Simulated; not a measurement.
## Single-point calculation of HfO$_{2}$

- system: HfO$_{2}$ (12 atoms in the cell)
- method: DFT LDA, scalar-relativistic, plane waves, PAW, no spin polarisation

The structure derives from a Materials Project entry. Figures and captions count atoms from 1; the log counts them from 0 in places.

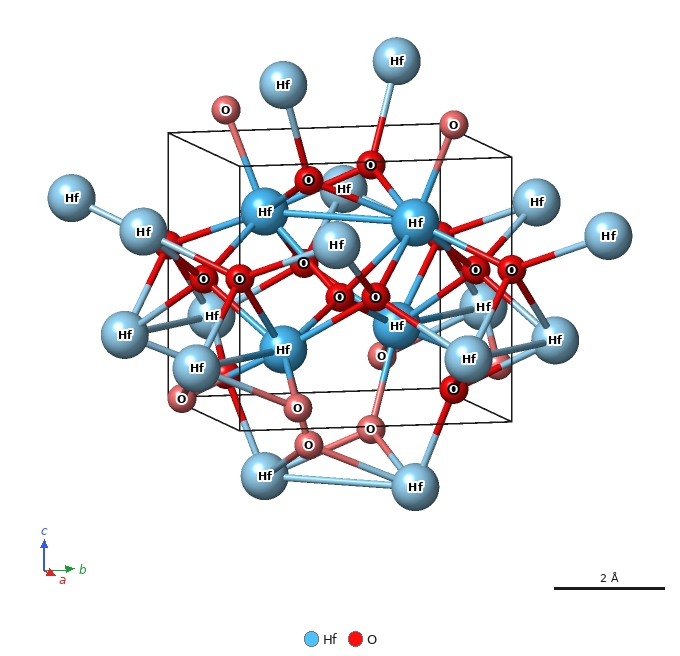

Figure 1. The structure as given in the input (ball-and-stick view of the cell of the calculation, seen slightly off an axis; neighbours outside the cell are drawn fainter). An atom can appear more than once, as a periodic image.

## Input file
```yaml
crystal:
  lattice:
    - [5.0803194, 0.0, 0.0]
    - [0.0, 5.16486745, 0.0]
    - [0.0, 0.0, 4.89088365]
  atoms:
    - { symbol: Hf, position: [0.27740918, 0.28179958, 0.72793206] }
    - { symbol: Hf, position: [0.77740918, 0.21820042, 0.27206794] }
    - { symbol: Hf, position: [0.72259082, 0.71820042, 0.72793206] }
    - { symbol: Hf, position: [0.22259082, 0.78179958, 0.27206794] }
    - { symbol: O, position: [0.5, 0.5, 0.42437501] }
    - { symbol: O, position: [0.0, 0.0, 0.57562499] }
    - { symbol: O, position: [0.5, 0.0, 0.51094555] }
    - { symbol: O, position: [0.0, 0.5, 0.48905445] }
    - { symbol: O, position: [0.31318468, 0.66364878, 0.89546538] }
    - { symbol: O, position: [0.81318468, 0.83635122, 0.10453462] }
    - { symbol: O, position: [0.68681532, 0.33635122, 0.89546538] }
    - { symbol: O, position: [0.18681532, 0.16364878, 0.10453462] }
basis:
  ecutwfc: 420
kpoints:
  mp_grid: { grid: [4, 4, 4] }
hamiltonian:
  xc: lda
scf:
  occupations: { method: gaussian, width: 0.1 }
output:
  forces: true
  stress: true
  eigenvalues: true
```

Run as:
```bash
dft run input.yaml --threads 2 --pin off --max-ram 5120MiB --backend cpu --events-out ev --progress --plain --runs-dir out
```

## Output
```
Engine: dft, x86_64-unknown-linux-gnu
Pseudopotentials: kind: paw
Pseudopotential: Hf, paw, valence charge 26, recommended cutoff 420 eV (normal), Hf.paw
Pseudopotential: O, paw, valence charge 6, recommended cutoff 420 eV (normal), O.paw
Functional definition: SPW92
  exchange = slater_x
  correlation = pw_c
Crystal: 12 atoms, lattice volume = 128.333 Å³
Basis set: ecut = 420 eV, 2505 PW (Γ)
Bands: 92, of which v1, the nominal top of the filled ones, is band 76 counted from 1 (75 counted from 0)
Symmetry: 4 space group operations
Space group: P21212 (ITA 18), of the structure as read, at distance tolerance 5.0e-5 Å
k-points: 27 of 64 (time reversal used)
Non-local potential: Hf, projectors of the file, l = 0: 3, l = 1: 2, l = 2: 2, l = 3: 3
Non-local potential: O, projectors of the file, l = 0: 2, l = 1: 2, l = 2: 1
PAW form: soft (Blöchl's): semilocal exchange-correlation on the pseudo side does not see the compensation charge
PAW frozen core: Hf, regenerated for the run's functional, and the local potential with it (the file was generated under x = pbe(κ = 0.804, μ = 0.2195149727645171), c = pbe(β = 0.06672455060314922))
PAW frozen core: O, regenerated for the run's functional, and the local potential with it (the file was generated under x = pbe(κ = 0.804, μ = 0.2195149727645171), c = pbe(β = 0.06672455060314922))
PAW one-centre angular grid: Hf, 590 points (default); XC on 64 Gauss nodes
PAW one-centre angular grid: O, 110 points (default); XC on 64 Gauss nodes
Initial density: superposition of atomic densities (neutral atoms: chi_scale 0, normalization atom), corrected by the library's trained network
Initial wavefunctions: pseudopotential atomic-orbital guess
Functional: x = slater, c = lda
SCF iter   1: F=—  HF=-66371.923840 eV  |F-HF|=—  |Δ(HF+E_count)|=         —  Δρ=2.04e-2  dr2=4.72e-1  ethr=1.77e-3  ⟨swp⟩=5.0  Hψ=7819  notcnv=0  defer=14
preconditioner: auto → Resta (q_TF=auto, 2.806 Å⁻¹)  ε∞=5.7  [insulator: Δε(μ)=3.430 eV  Ē_g=18.068 eV  σ=0.100 eV  W_gap=1.00  n_scr=48 (ndim 8)  ℏωp=39.3 eV  f_vac=0.013  D(μ)=0.00/eV (n_scr^D=0)  ε∞_Penn≈5.7]
SCF iter   2: F=—  HF=-66371.806042 eV  |F-HF|=—  |Δ(HF+E_count)|=   1.18e-1  Δρ=4.93e-3  dr2=1.04e-2  ethr=3.11e-4  ⟨swp⟩=2.0  Hψ=4109  notcnv=0  defer=224
SCF iter   3: F=—  HF=-66371.803330 eV  |F-HF|=—  |Δ(HF+E_count)|=   2.71e-3  Δρ=2.52e-3  dr2=4.07e-3  ethr=6.86e-6  ⟨swp⟩=2.0  Hψ=3792  notcnv=0  defer=116
automatic band count: iteration 3 solves 88 bands in place of 92: the levels show a gap, and the empty bands left out lie too high to hold charge; the band table lists the bands solved (type scf.n_extra_bands for more)
SCF iter   4: F=—  HF=-66371.803034 eV  |F-HF|=—  |Δ(HF+E_count)|=   2.96e-4  Δρ=1.08e-3  dr2=9.64e-4  ethr=2.68e-6  ⟨swp⟩=2.7  Hψ=4582  notcnv=0  defer=116
SCF iter   5: F=—  HF=-66371.802336 eV  |F-HF|=—  |Δ(HF+E_count)|=   6.98e-4  Δρ=2.51e-4  dr2=6.64e-5  ethr=6.34e-7  ⟨swp⟩=2.1  Hψ=3917  notcnv=0  defer=116
SCF iter   6: F=—  HF=-66371.802324 eV  |F-HF|=—  |Δ(HF+E_count)|=   1.25e-5  Δρ=6.19e-5  dr2=5.32e-6  ethr=4.37e-8  ⟨swp⟩=2.0  Hψ=4221  notcnv=0  defer=116
SCF iter   7: F=—  HF=-66371.802322 eV  |F-HF|=—  |Δ(HF+E_count)|=   1.54e-6  Δρ=4.39e-5  dr2=2.07e-6  ethr=3.50e-9  ⟨swp⟩=2.0  Hψ=4312  notcnv=0  defer=116
SCF iter   8: F=-66371.802322 eV  HF=-66371.802322 eV  |F-HF|=2.24e-8  |Δ(HF+E_count)|=   4.85e-7  Δρ=6.37e-6  dr2=5.39e-8  ethr=6.58e-11  ⟨swp⟩=8.0  Hψ=11530  notcnv=0
SCF 1 converged in 8 iterations: F = -66371.802322 eV  dr2 = 5.39e-8
  greatest PAW one-centre occupation: 0.999 electrons in one spin orbital (limit 2), on the Hf atom at site 2 (counted from 0), in its partial waves of l = 3
SCF converged after 8 iterations
Free energy (F): -66371.802322 eV
Harris-Foulkes:  -66371.802322 eV  (|F-HF|=2.24e-8)
Internal energy: -66371.802322 eV  (E = F + TS)
E sigma→0 (E₀):  -66371.802322 eV
Fermi energy:    17.317189 eV
--- Per-component energies (eV) ---
  E_band       = 195.712375
  E_kinetic    = 3085.490425
  E_local      = -22994.546224  (includes V_loc(G=0)·N_el)
  E_nonlocal   = -4525.381536
  E_hartree    = 10536.942522
  E_xc         = -1771.463750
  E_vxc        = -1814.090512  (∫ρ·V_xc dr)
  E_paw        = -27919.727264  (= ΣΔE_a)
  E_vpaw       = 5370.341073  (= ΣTr[D̂ρ^β])
  E_aug_tail   = 0.020233  (compensation charges beyond the density's cutoff)
  E_ewald      = -22793.741071
  E_core_change = 10.604342  (= ΣΔE_core)
  E_smearing   = -0.000000  (= −TS)
  E_closure    = -0.000000  (closes the sum)
  Σ components = -66371.802322   (vs F -66371.802322, Δ=0.00e0)
--- Forces (eV/Å), atoms counted from 1 ---
  atom   1  Hf    -0.01558763    -0.00175594    -0.00273133
  atom   2  Hf    -0.01558763     0.00175594     0.00273133
  atom   3  Hf     0.01558763     0.00175594    -0.00273133
  atom   4  Hf     0.01558763    -0.00175594     0.00273133
  atom   5  O     -0.00000000     0.00000000     0.00110485
  atom   6  O     -0.00000000     0.00000000    -0.00110485
  atom   7  O      0.00000000     0.00000000    -0.01350212
  atom   8  O      0.00000000     0.00000000     0.01350212
  atom   9  O      0.06927439    -0.05690564    -0.01256792
  atom  10  O      0.06927439     0.05690564     0.01256792
  atom  11  O     -0.06927439     0.05690564    -0.01256792
  atom  12  O     -0.06927439    -0.05690564     0.01256792
  max |Σ_I F_I| component: 0.00e0 eV/Å
--- Stress (GPa, compression-positive) ---
       -5.315931       0.000000       0.000000
        0.000000      -5.262344       0.000000
        0.000000       0.000000      -5.210521
  P = ⅓ Tr σ = -5.2629 GPa (-52.629 kbar)
--- Band table (eV; the first three rows and the last of 27) ---
  k-point 0: bands = ["-44.9488", "-44.9232", "-44.9216", "-44.9207", "-14.0794", "-14.0710", "-14.0698", "-13.7903", "-13.7810", "-13.7204", "-13.7112", "-13.6960", "-13.6725", "-13.5719", "-13.4981", "-13.4909", "-2.8233", "-1.3705", "-1.0852", "-1.0497", "-0.4488", "-0.4252", "-0.1188", "-0.0010", "5.0931", "5.1013", "5.1097", "5.1164", "5.1189", "5.1247", "5.1256", "5.1296", "5.1341", "5.1352", "5.1377", "5.1382", "5.1503", "5.1532", "5.1572", "5.1612", "5.1613", "5.1615", "5.1655", "5.1775", "5.1804", "5.1837", "5.1869", "5.1876", "5.2065", "5.2111", "5.2160", "5.2757", "9.7876", "10.0192", "10.2098", "10.9141", "10.9430", "11.3638", "11.4908", "11.7674", "12.2111", "12.6238", "12.6460", "12.8246", "13.1311", "13.3176", "13.3798", "13.7226", "13.7921", "13.8618", "14.2166", "14.2981", "14.4427", "15.2603", "15.3122", "15.3220", "19.4361", "20.0002", "20.3909", "20.8764", "20.9715", "21.3190", "21.5315", "22.2124", "22.3991", "22.4359", "22.6074", "22.7916"]
  k-point 1: bands = ["-44.9462", "-44.9258", "-44.9216", "-44.9207", "-14.0505", "-14.0292", "-14.0108", "-13.7895", "-13.7770", "-13.7253", "-13.7207", "-13.7164", "-13.7021", "-13.6504", "-13.5118", "-13.5055", "-2.5611", "-1.3552", "-1.0889", "-0.9235", "-0.3986", "-0.3880", "-0.3710", "-0.1485", "5.0973", "5.1022", "5.1117", "5.1141", "5.1153", "5.1234", "5.1280", "5.1296", "5.1326", "5.1328", "5.1372", "5.1459", "5.1512", "5.1516", "5.1564", "5.1575", "5.1589", "5.1607", "5.1657", "5.1700", "5.1801", "5.1828", "5.1882", "5.1919", "5.2146", "5.2183", "5.2198", "5.2631", "9.9268", "9.9531", "10.1596", "10.7750", "10.7978", "11.2319", "11.3840", "11.8058", "11.9372", "12.6005", "12.7036", "12.7691", "13.1147", "13.3363", "13.6634", "13.7658", "13.8735", "14.0408", "14.3809", "14.4849", "14.6611", "14.7127", "15.3036", "15.3475", "19.4581", "20.0182", "20.6217", "20.8275", "20.8404", "20.9225", "21.4190", "22.0462", "22.1586", "22.4023", "22.6323", "23.1065"]
  k-point 2: bands = ["-44.9426", "-44.9293", "-44.9216", "-44.9207", "-14.0201", "-13.9567", "-13.9020", "-13.7981", "-13.7911", "-13.7823", "-13.7741", "-13.7538", "-13.7066", "-13.6915", "-13.5283", "-13.5214", "-2.2020", "-1.3439", "-0.9903", "-0.9468", "-0.6862", "-0.3321", "-0.3222", "-0.3195", "5.1026", "5.1051", "5.1105", "5.1112", "5.1137", "5.1184", "5.1289", "5.1321", "5.1324", "5.1365", "5.1475", "5.1485", "5.1491", "5.1497", "5.1517", "5.1519", "5.1582", "5.1595", "5.1623", "5.1641", "5.1793", "5.1830", "5.1841", "5.1995", "5.2218", "5.2221", "5.2283", "5.2525", "9.6798", "9.8031", "10.5191", "10.7222", "10.7695", "11.2131", "11.2878", "11.5195", "12.2642", "12.3773", "12.6551", "12.7516", "12.9301", "13.4977", "13.6697", "13.8774", "13.8778", "14.0455", "14.2639", "14.5312", "14.6817", "14.8225", "15.4395", "15.4798", "19.1546", "20.2276", "20.8270", "20.9081", "20.9139", "21.1611", "21.2707", "21.7193", "21.7994", "21.8778", "22.5208", "23.0036"]
  k-point 26: bands = ["-44.9322", "-44.9322", "-44.9248", "-44.9248", "-14.0956", "-14.0956", "-14.0750", "-14.0750", "-13.6828", "-13.6828", "-13.6222", "-13.6222", "-13.6095", "-13.6095", "-13.5193", "-13.5193", "-1.6837", "-1.6837", "-1.3089", "-1.3089", "-0.2787", "-0.2787", "-0.2707", "-0.2707", "5.0993", "5.0993", "5.1061", "5.1061", "5.1164", "5.1164", "5.1332", "5.1332", "5.1410", "5.1410", "5.1495", "5.1495", "5.1531", "5.1531", "5.1533", "5.1533", "5.1669", "5.1669", "5.1733", "5.1733", "5.1757", "5.1757", "5.1853", "5.1853", "5.2040", "5.2040", "5.2123", "5.2123", "10.6621", "10.6621", "10.7727", "10.7727", "11.0200", "11.0200", "11.3551", "11.3551", "11.7462", "11.7462", "12.5979", "12.5979", "13.4078", "13.4078", "13.6555", "13.6555", "13.9121", "13.9121", "13.9161", "13.9161", "14.0004", "14.0004", "15.2116", "15.2116", "20.3909", "20.3909", "20.5985", "20.5985", "20.7389", "20.7389", "21.0938", "21.0938", "22.3230", "22.3230", "22.7654", "22.7654"]
```

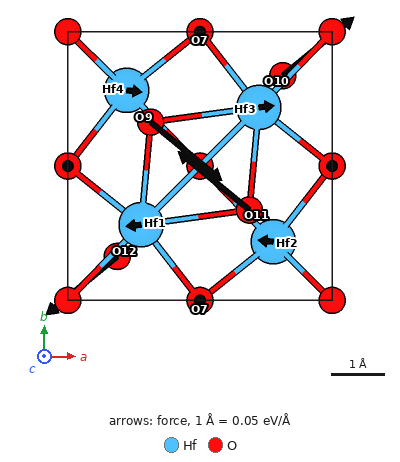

Figure 2. Forces on the atoms as black arrows (ball-and-stick view of the cell of the calculation, along the c axis; atoms are numbered from 1 in the order of the input); the smallest are left out. The largest act on O9, O10, O11, O12 (0.09 eV/Å). The geometry is not a stationary point of this energy.

## Key numbers

| quantity | value |
| --- | --- |
| outcome | converged |
| space group (tolerance 0.01 Å) | P2₁2₁2 (18) |
| electrons treated | 152 |
| free energy | −66371.8023 eV |
| Fermi energy | 17.317 eV |
| gap on the k-point mesh | 3.67 eV |
| pressure | −5.26 GPa |
| largest force (length of the vector) | 0.091 eV/Å |
| hardware | 2 threads of Intel Xeon @ 2.50GHz (Skylake/Cascade Lake), 192 GiB of memory available, shared host |
| wall time | 17 s (CPU time 33 s) |
| peak memory | 0.58 GiB |

## Remarks

Spin–orbit coupling is left out, which matters for Hf. The cell is under a tension of 5.3 GPa at this level, so it is not at its equilibrium volume.
